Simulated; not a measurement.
# C3H8BGa: one molecule under many settings, part 2 of 2

Gaussian basis; the settings change from run to run.

### Step 9. PBE-QIDH/cc-pVTZ-DK

Options: charge -1, multiplicity 2.

in.yaml reads:

```yaml
crystal:
  periodic: [false, false, false]
  atoms:
    - {symbol: B, position_ang: [-0.690602, -0.336227, 1.482439]}
    - {symbol: C, position_ang: [0.377283, -1.022892, 0.730102]}
    - {symbol: C, position_ang: [1.276895, -1.990101, 0.598810]}
    - {symbol: Ga, position_ang: [0.362633, 0.240676, -0.873217]}
    - {symbol: C, position_ang: [-0.782624, 1.813960, -1.121111]}
    - {symbol: H, position_ang: [-0.429410, 0.605934, 2.180128]}
    - {symbol: H, position_ang: [-1.844220, -0.585168, 1.258942]}
    - {symbol: H, position_ang: [1.922642, -2.085383, -0.270516]}
    - {symbol: H, position_ang: [1.407965, -2.744025, 1.373126]}
    - {symbol: H, position_ang: [1.442650, -0.257994, -1.900393]}
    - {symbol: H, position_ang: [-0.608088, 2.531094, -0.314524]}
    - {symbol: H, position_ang: [-1.834963, 1.523192, -1.067292]}
    - {symbol: H, position_ang: [-0.600169, 2.306934, -2.076484]}
basis:
  gaussian: {orbitals: cc-pVTZ-DK}
total_charge: -1
magnetization: {spin_polarized: true, initial_magnetization: 1}
hamiltonian: {xc: {name: PBE-QIDH}}
output: {forces: true}
```

Run with:

```console
> dft run in.yaml --threads 4 --pin off --events-out ev --progress --plain --max-ram 10444MiB
```

Standard output (excerpt; [...] marks lines left out):

```text
Functional definition: PBE-QIDH
  name "PBE-QIDH"
  cite "Brémond, Sancho-García, Pérez-Jiménez & Adamo, J. Chem. Phys. 141, 031101 (2014) doi:10.1063/1.4890314"
  cite "Perdew, Burke & Ernzerhof, Phys. Rev. Lett. 77, 3865 (1996) doi:10.1103/PhysRevLett.77.3865"
[...]
1577 factors; integrals over basis functions are off by at most 1.1e-3 eV
[...]
mean field -56782.82555322 eV, -2086.7303502992 hartree, gradient 9.2e-6 eV, S^2 0.787051; 2 other end points of the search recorded, 0 dependent functions left out
13 core orbitals not correlated: weight in the atoms' cores, before any rotation towards them, 1.000 or more for the frozen orbitals, at most 0.000 for the correlated occupied ones
reference -56782.82556934 eV, -2086.7303508917 hartree; 19, 18 occupied and 243, 244 virtual orbitals, 1577 factors
second order -24.91243380 eV of doubles, -0.00000000 eV of singles
[...]
Atom 3 at     0.362633     0.240676    -0.873217 Å, force     0.313821    -0.132023    -0.343980 eV/Å
Atom 4 at    -0.782624     1.813960    -1.121111 Å, force    -0.379435     0.260814     0.305193 eV/Å
Atom 5 at    -0.429410     0.605934     2.180128 Å, force    -0.055025    -0.058181     0.094454 eV/Å
Atom 6 at    -1.844220    -0.585168     1.258942 Å, force    -0.014214    -0.026294     0.123809 eV/Å
Atom 7 at     1.922642    -2.085383    -0.270516 Å, force    -0.118780     0.055782     0.116151 eV/Å
Atom 8 at     1.407965    -2.744025     1.373126 Å, force    -0.019233     0.065012    -0.063413 eV/Å
Atom 9 at     1.442650    -0.257994    -1.900393 Å, force    -0.115003     0.042681     0.122031 eV/Å
Atom 10 at    -0.608088     2.531094    -0.314524 Å, force    -0.052783     0.006139    -0.202391 eV/Å
Atom 11 at    -1.834963     1.523192    -1.067292 Å, force     0.113701     0.134745    -0.103799 eV/Å
Atom 12 at    -0.600169     2.306934    -2.076484 Å, force    -0.010276    -0.054769     0.082010 eV/Å
Dipole moment:    -0.084972     0.106788     0.002994 e Å
```

It took 41 s on 4 threads of AMD EPYC 7B13, shared host; peak memory 1.4 GiB.

Largest force 0.552 eV/Å, ⟨S²⟩ 0.787.

### Step 10. r2SCAN/STO-3G

Options: D4 dispersion, the search for lower states set to off.

Edit in.yaml of step 9 so:

```diff
@@ -17,6 +17,5 @@
 basis:
-  gaussian: {orbitals: cc-pVTZ-DK}
-total_charge: -1
-magnetization: {spin_polarized: true, initial_magnetization: 1}
-hamiltonian: {xc: {name: PBE-QIDH}}
+  gaussian: {orbitals: STO-3G}
+hamiltonian: {xc: {name: r2SCAN}, dispersion: d4}
+scf: {lower_state_search: off}
 output: {forces: true}
```

The command is unchanged.

Standard output (excerpt; [...] marks lines left out):

```text
Functional definition: r2SCAN
  name "r2SCAN"
  cite "Furness, Kaplan, Ning, Perdew & Sun, J. Phys. Chem. Lett. 11, 8208 (2020) doi:10.1021/acs.jpclett.0c02405"
  cite "Furness, Kaplan, Ning, Perdew & Sun, J. Phys. Chem. Lett. 11, 9248 (2020) doi:10.1021/acs.jpclett.0c03077"
  parent r2scan
[...]
567 factors; integrals over basis functions are off by at most 9.9e-5 eV
[...]
mean field -55631.39575269 eV, -2044.4160855969 hartree, gradient 2.6e-6 eV, S^2 0.000000; 0 other end points of the search recorded, 0 dependent functions left out
[...]
reference -55631.39576008 eV, -2044.4160858685 hartree; 31, 31 occupied and 15, 15 virtual orbitals, 567 factors
Total energy: -55631.46599411 eV, -2044.4186669215 hartree
Atom 0 at    -0.690602    -0.336227     1.482439 Å, force    -1.046390     1.196832     0.070747 eV/Å
[...]
Atom 5 at    -0.429410     0.605934     2.180128 Å, force    -0.170564    -0.679552    -0.322760 eV/Å
Atom 6 at    -1.844220    -0.585168     1.258942 Å, force     0.723784     0.082237     0.258473 eV/Å
Atom 7 at     1.922642    -2.085383    -0.270516 Å, force     0.249030    -0.163567    -0.253404 eV/Å
Atom 8 at     1.407965    -2.744025     1.373126 Å, force     0.188829    -0.384751     0.364652 eV/Å
Atom 9 at     1.442650    -0.257994    -1.900393 Å, force    -1.976106     0.831426     1.960543 eV/Å
Atom 10 at    -0.608088     2.531094    -0.314524 Å, force     0.027245     0.142766     0.109149 eV/Å
Atom 11 at    -1.834963     1.523192    -1.067292 Å, force    -0.214169    -0.048162     0.015700 eV/Å
Atom 12 at    -0.600169     2.306934    -2.076484 Å, force    -0.032083     0.200097    -0.166230 eV/Å
Dipole moment:     0.125529     0.095968    -0.303529 e Å
Checks for a lower state left out: stability, starts, cluster_reference, orbital_swaps, neighbouring_geometries, increment
```

Wall time 1.5 s (4 threads of AMD EPYC 7B13, shared host).

Largest force 3.793 eV/Å, dipole 1.64 D.

### Step 11. All runs side by side

```
              level  charge  multiplicity  geometry  functions  energy (eV)   time
    revPBE0/pcseg-2       0             1   relaxed        275   -56291.946    3 s
       BLYP/cc-pVTZ       0             1    shaken        275   -56282.559  2.1 s
     B97M-V/cc-pVDZ       1             2    shaken        123   -56274.293   51 s
          B97/6-31G       0             3    scaled         81   -56276.597    8 s
         PBE/STO-3G       0             1   relaxed         46   -55616.952    2 s
 wB97M-V/def2-mTZVP       0             1    shaken        136   -56281.100  5.5 s
    PBE-QIDH/6-31G*       0             1    shaken        111   -56251.833    2 s
PBE-QIDH/cc-pVTZ-DK      -1             2   relaxed        275   -56791.130   41 s
      r2SCAN/STO-3G       0             1   relaxed         46   -55631.466  1.5 s
```

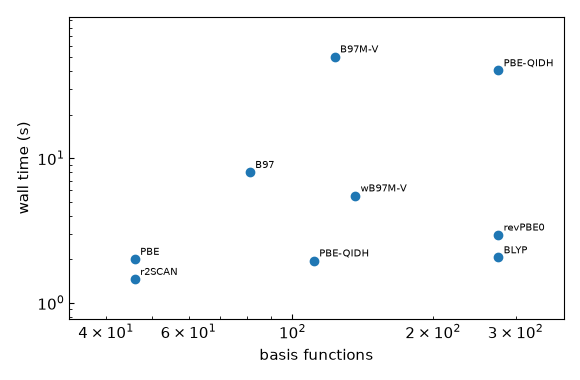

Wall time against the number of basis functions (shared host).

### Step 12. Results

What follows sums up all 2 parts.

| quantity | value |
| --- | --- |
| runs | 9 |
| quickest | r2SCAN/STO-3G, 1.5 s |
| slowest | B97M-V/cc-pVDZ, 51 s |
| spread of total energies, same state and geometry | 675.0 eV |

What this shows: B97M-V/cc-pVDZ took 35 times as long as r2SCAN/STO-3G. The jobs differ in tasks and options as well as level. Total energies at one charge and spin differ by 675 eV between levels, so only differences within one level mean anything. At the PBE0-D4/def2-TZVP geometry and in the same state, the sound runs without point charges leave forces up to 3.79 eV/Å (r2SCAN/STO-3G), against 33.1 eV/Å where the atoms were moved.
